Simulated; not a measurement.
# LaVO4 (I4_1/amd): the host for defect calculations

Aim: the runs on the perfect crystal LaVO4 (I4_1/amd) that a defect calculation needs first.

Method: plane-wave PAW DFT, r2SCAN; single point of the host's primitive cell on a dense mesh, in the first sound run; inputs show where later runs differ.

### 1. Set-up

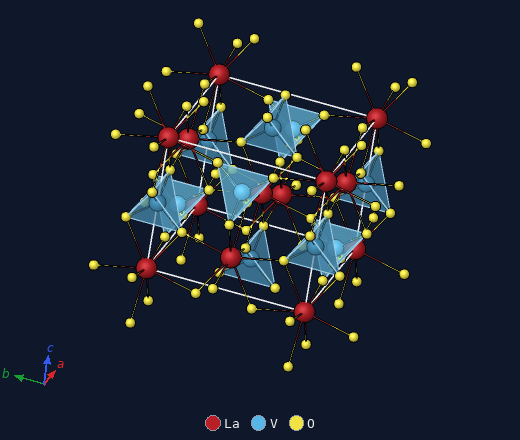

The cell as given, from a free direction (lanthanum red, vanadium blue, oxygen yellow). This picture shows the conventional cell, with its axes. Some periodic images of atoms are drawn too.

### 2. Primitive cell on a dense mesh

A dense mesh gives the host's converged energy, against which the supercell's sampling is tested.

Input file dense/input.yaml:

```yaml
crystal:
  lattice:
    - [-3.7339018532, 3.7339018532, 3.2713021522]
    - [3.7339018532, -3.7339018532, 3.2713021522]
    - [3.7339018532, 3.7339018532, -3.2713021522]
  atoms:
    - { symbol: La, position: [0.0, 0.0, 0.0] }
    - { symbol: La, position: [0.75, 0.25, 0.5] }
    - { symbol: V, position: [0.25, 0.75, 0.5] }
    - { symbol: V, position: [0.5, 0.5, 0.0] }
    - { symbol: O, position: [0.5107021151, 0.3337885551, 0.17691356] }
    - { symbol: O, position: [0.0837885551, 0.4068749951, 0.32308644] }
    - { symbol: O, position: [0.0837885551, 0.7607021151, 0.67691356] }
    - { symbol: O, position: [0.1568749951, 0.3337885551, 0.82308644] }
    - { symbol: O, position: [0.6662114449, 0.8431250049, 0.17691356] }
    - { symbol: O, position: [0.2392978849, 0.9162114449, 0.32308644] }
    - { symbol: O, position: [0.5931250049, 0.9162114449, 0.67691356] }
    - { symbol: O, position: [0.6662114449, 0.4892978849, 0.82308644] }
basis:
  ecutwfc: 500
  xc_grid: 2
hamiltonian:
  xc: r2scan
kpoints:
  mp_grid: { grid: [6, 6, 6] }
scf:
  occupations: { method: fermi_dirac, width: 0.01 }
  max_iter: 80
```

Run with:

```bash
$ dft run input.yaml --threads 4 --pin off --max-ram 7536MiB --backend cpu --events-out ev --progress --plain --runs-dir out
```

Numbers of over 12 decimals in the logs are rounded to 6 here.

The log of the run:

```text
Engine: dft, x86_64-unknown-linux-gnu
Pseudopotentials: kind: paw
Pseudopotential: La, paw, valence charge 11, recommended cutoff 500 eV (meta_gga), La.paw
Pseudopotential: V, paw, valence charge 13, recommended cutoff 500 eV (meta_gga), V.paw
Pseudopotential: O, paw, valence charge 6, recommended cutoff 500 eV (meta_gga), O.paw
Functional definition: r2SCAN
  parameter k0 = 0.174
  parameter k1 = 0.065
  parameter a1 = 4.9479
  exchange = r2scan_x(k0 = k0, k1 = k1, a1 = a1)
  correlation = r2scan_c
Crystal: 12 atoms, lattice volume = 182.434 Å³
Basis set: ecut = 500 eV, 4655 PW (Γ), exchange–correlation on 96×96×96 points (8 copies of the dense FFT grid, shifted against one another)
Bands: 60, of which v1, the nominal top of the filled ones, is band 48 counted from 1 (47 counted from 0)
Symmetry: 16 space group operations
Space group: I41/amd (ITA 141), of the structure as read, at distance tolerance 5.7e-5 Å
k-points: 30 of 216
Non-local potential: La, projectors of the file, l = 0: 3, l = 1: 2, l = 2: 2, l = 3: 3
Non-local potential: V, projectors of the file, l = 0: 3, l = 1: 2, l = 2: 3, l = 3: 1
Non-local potential: O, projectors of the file, l = 0: 2, l = 1: 2, l = 2: 1
PAW form: soft (Blöchl's): semilocal exchange-correlation on the pseudo side does not see the compensation charge
PAW frozen core: La, regenerated for the run's functional (the file was generated under x = pbe(κ = 0.804, μ = 0.219515), c = pbe(β = 0.066725))
PAW frozen core: V, regenerated for the run's functional (the file was generated under x = pbe(κ = 0.804, μ = 0.219515), c = pbe(β = 0.066725))
PAW frozen core: O, regenerated for the run's functional (the file was generated under x = pbe(κ = 0.804, μ = 0.219515), c = pbe(β = 0.066725))
PAW one-centre angular grid: La, 974 points (default); XC on 160 Gauss nodes
PAW one-centre angular grid: V, 590 points (default); XC on 160 Gauss nodes
PAW one-centre angular grid: O, 302 points (default); XC on 160 Gauss nodes
Initial density: superposition of atomic densities (neutral atoms: chi_scale 0, normalization atom), corrected by the library's trained network
Initial wavefunctions: pseudopotential atomic-orbital guess
Functional: x = r2scan, c = r2scan; τ floored in thin density (d = 2e-4 eV/Å³)
SCF iter   1: F=—  HF=-22930.674160 eV  |F-HF|=—  |Δ(HF+E_count)|=         —  Δρ=2.13e-2  dr2=9.84e-1  dr2_τ=6.98e-1  ethr=1.77e-3  ⟨swp⟩=8.8  Hψ=7100  notcnv=0  defer=6
preconditioner: auto → Resta (q_TF=auto, 2.451 Å⁻¹)  ε∞=4.7  [insulator: Δε(μ)=3.846 eV  Ē_g=12.394 eV  σ=0.010 eV  W_gap=1.00  n_scr=46 (ndim 8)  ℏωp=24.0 eV  f_vac=0.100  D(μ)=0.00/eV (n_scr^D=0)  ε∞_Penn≈4.7]
SCF iter   2: F=—  HF=-22930.905321 eV  |F-HF|=—  |Δ(HF+E_count)|=   2.31e-1  Δρ=2.12e-2  dr2=9.06e-1  dr2_τ=8.67e-2  ethr=1.03e-3  ⟨swp⟩=3.2  Hψ=3710  notcnv=0  defer=233
SCF iter   3: F=—  HF=-22930.796593 eV  |F-HF|=—  |Δ(HF+E_count)|=   1.09e-1  Δρ=4.21e-3  dr2=3.10e-2  dr2_τ=1.46e-3  ethr=9.44e-4  ⟨swp⟩=3.0  Hψ=2491  notcnv=0  defer=83
automatic band count: iteration 3 solves 55 bands in place of 60: the levels show a gap, and the empty bands left out lie too high to hold charge; the band table lists the bands solved (type scf.n_extra_bands for more)
SCF iter   4: F=—  HF=-22930.790760 eV  |F-HF|=—  |Δ(HF+E_count)|=   5.83e-3  Δρ=1.86e-3  dr2=6.71e-3  dr2_τ=3.13e-4  ethr=3.23e-5  ⟨swp⟩=3.2  Hψ=3026  notcnv=0  defer=83
SCF iter   5: F=—  HF=-22930.790217 eV  |F-HF|=—  |Δ(HF+E_count)|=   5.42e-4  Δρ=2.23e-4  dr2=1.26e-4  dr2_τ=8.94e-6  ethr=6.99e-6  ⟨swp⟩=2.5  Hψ=2438  notcnv=0  defer=83
SCF iter   6: F=—  HF=-22930.790076 eV  |F-HF|=—  |Δ(HF+E_count)|=   1.42e-4  Δρ=1.49e-4  dr2=5.26e-5  dr2_τ=1.38e-6  ethr=1.32e-7  ⟨swp⟩=2.0  Hψ=2461  notcnv=0  defer=83
SCF iter   7: F=—  HF=-22930.790073 eV  |F-HF|=—  |Δ(HF+E_count)|=   2.58e-6  Δρ=7.27e-5  dr2=1.13e-5  dr2_τ=4.67e-7  ethr=5.48e-8  ⟨swp⟩=2.0  Hψ=1765  notcnv=0  defer=83
SCF iter   8: F=—  HF=-22930.790072 eV  |F-HF|=—  |Δ(HF+E_count)|=   8.56e-7  Δρ=1.47e-5  dr2=4.66e-7  dr2_τ=2.58e-8  ethr=1.18e-8  ⟨swp⟩=2.0  Hψ=2212  notcnv=0  defer=83
SCF iter   9: F=-22930.790072 eV  HF=-22930.790072 eV  |F-HF|=2.18e-9  |Δ(HF+E_count)|=   2.37e-9  Δρ=1.85e-6  dr2=8.58e-9  dr2_τ=2.08e-10  ethr=1.90e-10  ⟨swp⟩=2.9  Hψ=3296  notcnv=0
SCF 1 converged in 9 iterations: F = -22930.790072 eV  dr2 = 8.58e-9
  greatest PAW one-centre occupation: 1.000 electrons in one spin orbital (limit 2), on the V atom at site 3 (counted from 0), in its partial waves of l = 0
SCF converged after 9 iterations
Free energy (F): -22930.790072 eV
Harris-Foulkes:  -22930.790072 eV  (|F-HF|=2.18e-9)
Internal energy: -22930.790072 eV  (E = F + TS)
E sigma→0 (E₀):  -22930.790072 eV
Fermi energy:    7.218082 eV
--- Per-component energies (eV) ---
  E_band       = -845.268428
  E_kinetic    = 2463.712424
  E_local      = -7399.183416  (includes V_loc(G=0)·N_el)
  E_nonlocal   = 464.550995
  E_hartree    = 2943.558225
  E_xc         = -1106.056470
  E_vxc        = -1539.201453  (∫ρ·V_xc dr)
  E_paw        = -14390.981138  (= ΣΔE_a)
  E_vpaw       = -819.830900  (= ΣTr[D̂ρ^β])
  E_aug_tail   = 0.008200  (compensation charges beyond the density's cutoff)
  E_vtau       = 97.560072  (kinetic-family band-sum trace: ∫τ·v_τ [+ j·A + Jᵃ·Aᵃ] dr)
  E_ewald      = -5905.748828
  E_core_change = -0.650064  (= ΣΔE_core)
  E_smearing   = -0.000000  (= −TS)
  E_closure    = -0.000000  (closes the sum)
  Σ components = -22930.790072   (vs F -22930.790072, Δ=0.00e0)
```

Elapsed: 17 s, on 4 threads of Intel Xeon Platinum 8259CL at 2.50GHz (Skylake/Cascade Lake), shared host; peak memory 1.1 GiB; 53 s of CPU time.

### 3. Self-consistent run

This step: plane-wave PAW DFT, r2SCAN; single point of the defect-free supercell, a test of its k-points.

System of this step: LaVO4 (I4_1/amd). The cell holds 48 atoms: 8 La, 8 V and 32 O. Cell: a = 9.928 Å, b = 9.928 Å, c = 10.561 Å, α = 57.9°, β = 57.9°, γ = 64.3°.

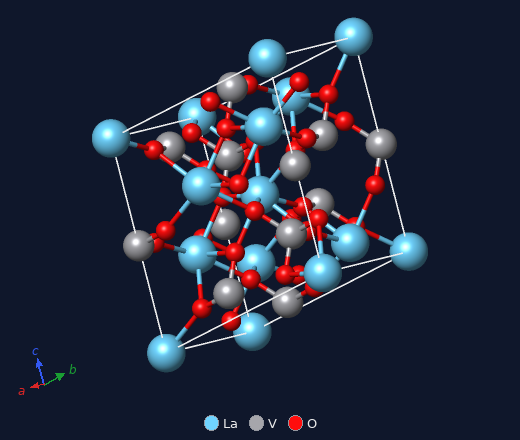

The cell of this step (lanthanum blue, vanadium grey, oxygen red). Bonds to atoms that aren't drawn are left out. Some periodic images of atoms are drawn too.

Input file pristine.sampling/input.yaml:

```yaml
crystal:
  lattice:
    - [0.0, 7.4678037063, 6.5426043045]
    - [7.4678037063, 0.0, 6.5426043045]
    - [7.4678037063, 7.4678037063, 0.0]
  atoms:
    - { symbol: La, position: [0.0, 0.0, 0.0] }
    - { symbol: La, position: [0.25, 0.25, 0.25] }
    - { symbol: La, position: [0.5, 0.5, 0.5] }
    - { symbol: La, position: [0.75, 0.75, 0.75] }
    - { symbol: La, position: [0.125, 0.625, 0.875] }
    - { symbol: La, position: [0.375, 0.875, 0.125] }
    - { symbol: La, position: [0.625, 0.125, 0.375] }
    - { symbol: La, position: [0.875, 0.375, 0.625] }
    - { symbol: V, position: [0.125, 0.625, 0.375] }
    - { symbol: V, position: [0.375, 0.875, 0.625] }
    - { symbol: V, position: [0.625, 0.125, 0.875] }
    - { symbol: V, position: [0.875, 0.375, 0.125] }
    - { symbol: V, position: [0.0, 0.0, 0.5] }
    - { symbol: V, position: [0.25, 0.25, 0.75] }
    - { symbol: V, position: [0.5, 0.5, 0.0] }
    - { symbol: V, position: [0.75, 0.75, 0.25] }
    - { symbol: O, position: [0.0053510575, 0.8284374976, 0.6715625024] }
    - { symbol: O, position: [0.2553510575, 0.0784374976, 0.9215625024] }
    - { symbol: O, position: [0.5053510575, 0.3284374976, 0.1715625024] }
    - { symbol: O, position: [0.7553510575, 0.5784374976, 0.4215625024] }
    - { symbol: O, position: [0.1303510575, 0.4534374976, 0.3696489425] }
    - { symbol: O, position: [0.3803510575, 0.7034374976, 0.6196489425] }
    - { symbol: O, position: [0.6303510575, 0.9534374976, 0.8696489425] }
    - { symbol: O, position: [0.8803510575, 0.2034374976, 0.1196489425] }
    - { symbol: O, position: [0.2034374976, 0.8803510575, 0.7965625024] }
    - { symbol: O, position: [0.4534374976, 0.1303510575, 0.0465625024] }
    - { symbol: O, position: [0.7034374976, 0.3803510575, 0.2965625024] }
    - { symbol: O, position: [0.9534374976, 0.6303510575, 0.5465625024] }
    - { symbol: O, position: [0.0784374976, 0.2553510575, 0.7446489425] }
    - { symbol: O, position: [0.3284374976, 0.5053510575, 0.9946489425] }
    - { symbol: O, position: [0.5784374976, 0.7553510575, 0.2446489425] }
    - { symbol: O, position: [0.8284374976, 0.0053510575, 0.4946489425] }
    - { symbol: O, position: [0.2446489425, 0.4215625024, 0.7553510575] }
    - { symbol: O, position: [0.4946489425, 0.6715625024, 0.0053510575] }
    - { symbol: O, position: [0.7446489425, 0.9215625024, 0.2553510575] }
    - { symbol: O, position: [0.9946489425, 0.1715625024, 0.5053510575] }
    - { symbol: O, position: [0.1196489425, 0.7965625024, 0.2034374976] }
    - { symbol: O, position: [0.3696489425, 0.0465625024, 0.4534374976] }
    - { symbol: O, position: [0.6196489425, 0.2965625024, 0.7034374976] }
    - { symbol: O, position: [0.8696489425, 0.5465625024, 0.9534374976] }
    - { symbol: O, position: [0.0465625024, 0.3696489425, 0.1303510575] }
    - { symbol: O, position: [0.2965625024, 0.6196489425, 0.3803510575] }
    - { symbol: O, position: [0.5465625024, 0.8696489425, 0.6303510575] }
    - { symbol: O, position: [0.7965625024, 0.1196489425, 0.8803510575] }
    - { symbol: O, position: [0.1715625024, 0.9946489425, 0.3284374976] }
    - { symbol: O, position: [0.4215625024, 0.2446489425, 0.5784374976] }
    - { symbol: O, position: [0.6715625024, 0.4946489425, 0.8284374976] }
    - { symbol: O, position: [0.9215625024, 0.7446489425, 0.0784374976] }
basis:
  ecutwfc: 500
  xc_grid: 2
hamiltonian:
  xc: r2scan
kpoints:
  mp_grid: { grid: [1, 1, 1] }
scf:
  occupations: { method: fermi_dirac, width: 0.01 }
  max_iter: 80
```

The log of the run:

```text
[...]
Crystal: 48 atoms, lattice volume = 729.737 Å³
Basis set: ecut = 500 eV, 18495 PW (Γ), exchange–correlation on 150×150×160 points (8 copies of the dense FFT grid, shifted against one another)
Bands: 240, of which v1, the nominal top of the filled ones, is band 192 counted from 1 (191 counted from 0)
Symmetry: 64 space group operations
[...]
k-points: 1
[...]
SCF iter   1: F=—  HF=-91722.773099 eV  |F-HF|=—  |Δ(HF+E_count)|=         —  Δρ=2.11e-2  dr2=3.85e0  dr2_τ=2.77e0  ethr=1.77e-3  ⟨swp⟩=6.0  Hψ=896  notcnv=0  defer=26
[...]
SCF iter   9: F=-91723.245281 eV  HF=-91723.245281 eV  |F-HF|=1.29e-8  |Δ(HF+E_count)|=   1.15e-8  Δρ=1.91e-6  dr2=3.52e-8  dr2_τ=7.00e-10  ethr=1.90e-10  ⟨swp⟩=3.0  Hψ=423  notcnv=0
SCF 1 converged in 9 iterations: F = -91723.245281 eV  dr2 = 3.52e-8
[...]
SCF converged after 9 iterations
Free energy (F): -91723.245281 eV
[...]
Internal energy: -91723.245281 eV  (E = F + TS)
E sigma→0 (E₀):  -91723.245281 eV
Fermi energy:    7.197654 eV
[...]
```

It took 9.8 s on 4 threads; peak memory 1.4 GiB; 34 s of CPU time.

This step gave:

```yaml
energy_over_dense_mesh: -0.001771 eV/atom
```

(Continued in part 2 of 3.)

[Logs are printed without paths, hosts, clocks, repeated set-up lines and the standing remarks that a program may print on its own settings, such as how far it seeks lower states.]

[Hosts, paths, dates, database ids (printed as entryN), source tags and the programs' standing remarks are cut or masked in the printed files.]

[Runs of the host that timed out are not shown.]

[For some hosts the program warned that the k-mesh of the response run may be too coarse for force constants and the static dielectric constant; such warnings are not always shown.]
